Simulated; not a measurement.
# C2H5FSn: a short trajectory

What does C2H5FSn do in its first 50 fs at constant energy, with the temperature set to 1000 K?

Program: an electronic-structure code, Gaussian basis. Level of theory: r2SCAN/def2-SVP. These are calculated values, not measurements.

## Step 1: The geometry

The structure was relaxed beforehand with PBE0-D4 in a triple-zeta def2 set. Sn takes the def2 core potential; no spin-orbit term is included.

SMILES `C=[CH][SnH2][F]`, 9 atoms, charge 0, spin multiplicity 1.

Atoms are counted from 1 here; the program's logs count them from 0.

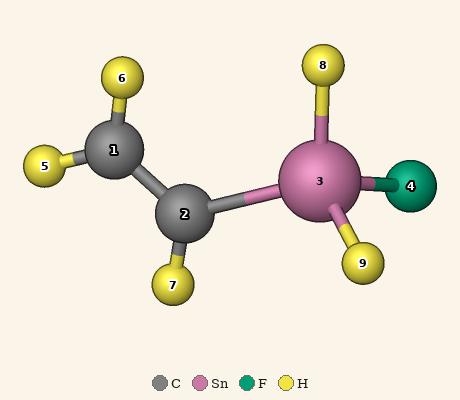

The geometry (carbon grey, tin pink, fluorine teal, hydrogen yellow); atoms are numbered from 1 in the order of the file.

As a file:

```tsv
atom	x (Å)	y (Å)	z (Å)
C1	-1.2668	1.0776	-0.0158
C2	-0.7624	-0.0925	-0.3892
Sn3	1.1339	-0.7389	0.2775
F4	2.2435	-0.8504	-1.2981
H5	-2.2440	1.4148	-0.3531
H6	-0.7328	1.7605	0.6399
H7	-1.3367	-0.7364	-1.0501
H8	1.8694	0.4403	1.2653
H9	1.1843	-2.3212	0.9063
```

## Step 2: The run

Contents of in.yaml:

```yaml
crystal:
  periodic: [false, false, false]
  atoms:
    - {symbol: C, position_ang: [-1.266777, 1.077614, -0.015768]}
    - {symbol: C, position_ang: [-0.762391, -0.092499, -0.389230]}
    - {symbol: Sn, position_ang: [1.133930, -0.738938, 0.277519]}
    - {symbol: F, position_ang: [2.243534, -0.850364, -1.298100]}
    - {symbol: H, position_ang: [-2.243960, 1.414786, -0.353131]}
    - {symbol: H, position_ang: [-0.732816, 1.760508, 0.639925]}
    - {symbol: H, position_ang: [-1.336664, -0.736403, -1.050063]}
    - {symbol: H, position_ang: [1.869377, 0.440263, 1.265304]}
    - {symbol: H, position_ang: [1.184267, -2.321166, 0.906344]}
basis:
  gaussian: {orbitals: def2-SVP}
hamiltonian: {xc: {name: r2SCAN}}
md: {timestep: 1 fs, n_steps: 50, ensemble: nve, temperature: 1000, initial_velocities: maxwell_boltzmann, seed: 387}
```

Command:

```console
$ dft run in.yaml --threads 4 --pin off --events-out ev --progress --plain --max-ram 10444MiB
```

Output, shortened:

```text
Functional definition: r2SCAN
  name "r2SCAN"
  cite "Furness, Kaplan, Ning, Perdew & Sun, J. Phys. Chem. Lett. 11, 8208 (2020) doi:10.1021/acs.jpclett.0c02405"
  cite "Furness, Kaplan, Ning, Perdew & Sun, J. Phys. Chem. Lett. 11, 9248 (2020) doi:10.1021/acs.jpclett.0c03077"
  parent r2scan
[...]
1045 factors; their error is unknown
[...]
mean field -10698.87024934 eV, -393.1762297084 hartree, gradient 2.2e-5 eV, S^2 0.000000; 0 other end points of the search recorded, 0 dependent functions left out
[...]
reference -10698.87026106 eV, -393.1762301391 hartree; 24, 24 occupied and 69, 69 virtual orbitals, 1045 factors
md step     0: t =     0.00 fs  T =  1000.0 K  F+E_penalty+E_count = -10698.87024934 eV  E_kin = 0.904820 eV  conserved = -10697.96542934 eV  (27 SCF iters)
[...]
md step    12: t =    12.00 fs  T =   383.9 K  F+E_penalty+E_count = -10698.29279504 eV  E_kin = 0.347378 eV  conserved = -10697.94541728 eV  (31 SCF iters)
[...]
md step    24: t =    24.00 fs  T =   304.7 K  F+E_penalty+E_count = -10698.19181558 eV  E_kin = 0.275723 eV  conserved = -10697.91609268 eV  (31 SCF iters)
[...]
md step    36: t =    36.00 fs  T =   585.9 K  F+E_penalty+E_count = -10698.48298145 eV  E_kin = 0.530159 eV  conserved = -10697.95282231 eV  (29 SCF iters)
[...]
md step    48: t =    48.00 fs  T =   671.1 K  F+E_penalty+E_count = -10698.56609593 eV  E_kin = 0.607222 eV  conserved = -10697.95887432 eV  (31 SCF iters)
[...]
md step    49: t =    49.00 fs  T =   578.0 K  F+E_penalty+E_count = -10698.46763008 eV  E_kin = 0.522981 eV  conserved = -10697.94464915 eV  (31 SCF iters)
[...]
md step    50: t =    50.00 fs  T =   407.3 K  F+E_penalty+E_count = -10698.30356243 eV  E_kin = 0.368493 eV  conserved = -10697.93506984 eV  (29 SCF iters)
Total energy: -10698.30357402 eV, -393.1554047747 hartree
Atom 0 at    -1.335506     1.019569     0.051841 Å, force    -1.863064     1.307686    -0.256706 eV/Å
Atom 1 at    -0.703674    -0.050062    -0.461392 Å, force    -0.800346     0.335208    -1.187059 eV/Å
Atom 2 at     1.140943    -0.720370     0.281221 Å, force     0.111530    -0.867662     0.864164 eV/Å
Atom 3 at     2.209588    -0.954565    -1.305667 Å, force     0.513398     0.525285    -0.597308 eV/Å
Atom 4 at    -2.281175     1.547287    -0.556628 Å, force     2.404592    -1.349244     1.858929 eV/Å
Atom 5 at    -1.045233     1.434575     1.086458 Å, force    -0.483502    -0.230216    -1.563083 eV/Å
Atom 6 at    -1.048687    -0.446678    -1.464660 Å, force     0.391641     0.311539     0.924752 eV/Å
Atom 7 at     1.742615     0.397927     1.491980 Å, force    -0.026964    -0.297107    -0.471585 eV/Å
Atom 8 at     1.305858    -2.411898     0.612115 Å, force    -0.247285     0.264510     0.427896 eV/Å
Dipole moment:    -0.414851     0.228018     0.396408 e Å
```

Run time: 24 s. Hardware: 4 threads of AMD EPYC 9R45, shared host.

## Step 3: Frames and traces

One row in 4; energies are counted from the first frame:

```tsv
time (fs)	T (K)	potential (meV)	conserved (meV)	C1–H5 (Å)
0.0	1000	0.0	0.00	1.087
4.0	822	163.7	2.62	1.076
8.0	241	722.6	35.51	1.268
12.0	384	577.5	20.01	1.004
16.0	650	331.3	14.48	1.165
20.0	434	540.0	27.69	1.228
24.0	305	678.4	49.34	0.969
28.0	452	526.2	30.62	1.236
32.0	808	186.3	12.54	1.151
36.0	586	387.3	12.61	1.014
40.0	269	695.8	34.66	1.266
44.0	634	334.8	3.93	1.058
48.0	671	304.2	6.55	1.103
```

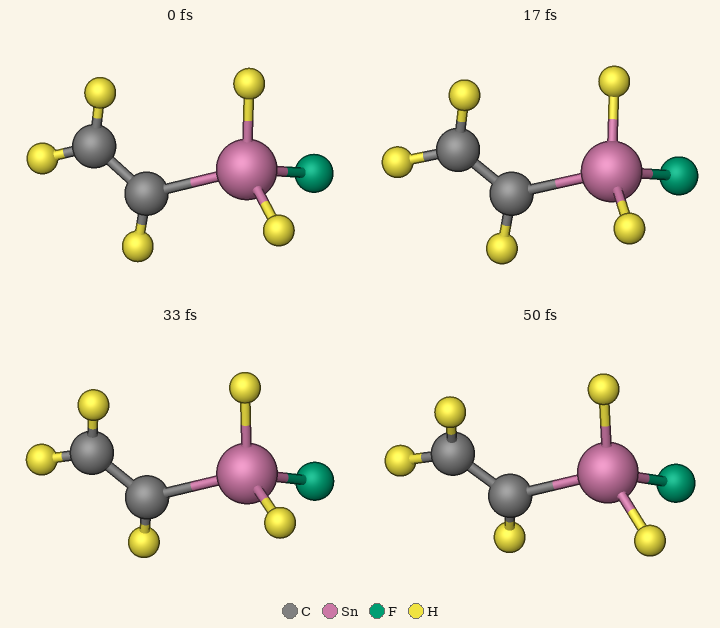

Four frames; sticks are those of the first frame.

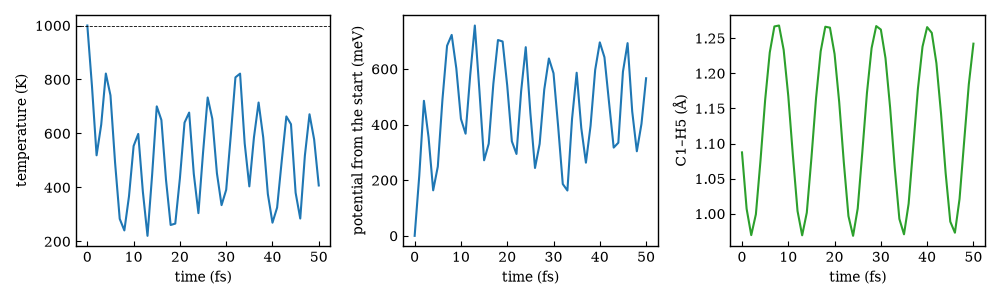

Temperature (the set value dashed), potential energy and the bond that swings most.

Positions (Å) and forces (eV/Å) at 50.0 fs:

```xyz
9

C    -1.336    1.020    0.052   -1.863    1.308   -0.257
C    -0.704   -0.050   -0.461   -0.800    0.335   -1.187
Sn    1.141   -0.720    0.281    0.112   -0.868    0.864
F     2.210   -0.955   -1.306    0.513    0.525   -0.597
H    -2.281    1.547   -0.557    2.405   -1.349    1.859
H    -1.045    1.435    1.086   -0.484   -0.230   -1.563
H    -1.049   -0.447   -1.465    0.392    0.312    0.925
H     1.743    0.398    1.492   -0.027   -0.297   -0.472
H     1.306   -2.412    0.612   -0.247    0.265    0.428
```

## Step 4: Outcome

| quantity | value |
| --- | --- |
| length | 50 steps of 1.0 fs |
| temperature, first and last frame | 1000, 407 K |
| temperature, second half | mean 530 K, from 269 to 822 K |
| swing of the potential | 756 meV |
| largest change of the conserved energy | 51.12 meV |
| range of C1–H5 | 0.969 to 1.268 Å |

**Reading.** From 1000 K at the start the temperature swings between 221 and 1000 K: with 9 atoms it has no steady value yet; starting near a minimum, about half of the kinetic energy flows into the potential. The conserved energy moves by 51.12 meV, 6.8 % of the potential's swing. C1–H5 swings most, by 0.30 Å; no bond breaks. A run of 50 fs gives no averages.
